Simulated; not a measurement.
# How TaC expands on heating

TaC in the cubic space group Fm3̄m, a = 4.414 Å. Computed with LDA phonons from the program in the quasi-harmonic approximation.

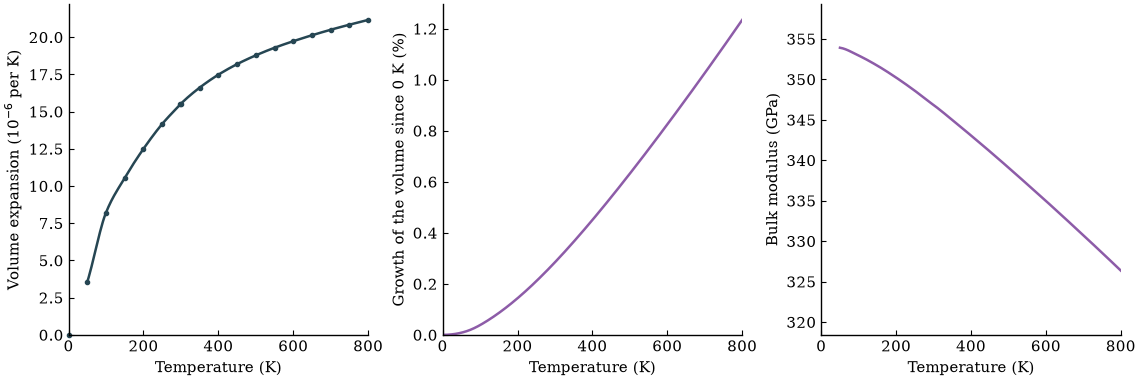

At 300 K the volume grows by 15.5 × 10⁻⁶ per kelvin, which is 5.2 × 10⁻⁶ for a length. From 0 to 800 K the volume grows by 1.23 % in all. The bulk modulus falls from 354 GPa near 0 K to 326 GPa at 800 K. The quasi-harmonic approximation behind this lets the phonons depend on the volume and on nothing else, which fails near melting.

Measured cost: 9.7 min on 8 threads of Arm Neoverse V2, shared host (DFPT phonons and thermal expansion, LDA, TaC, 2 atoms, k-mesh 16×16×16, cutoff 487.2 eV, q-mesh 4×4×4).
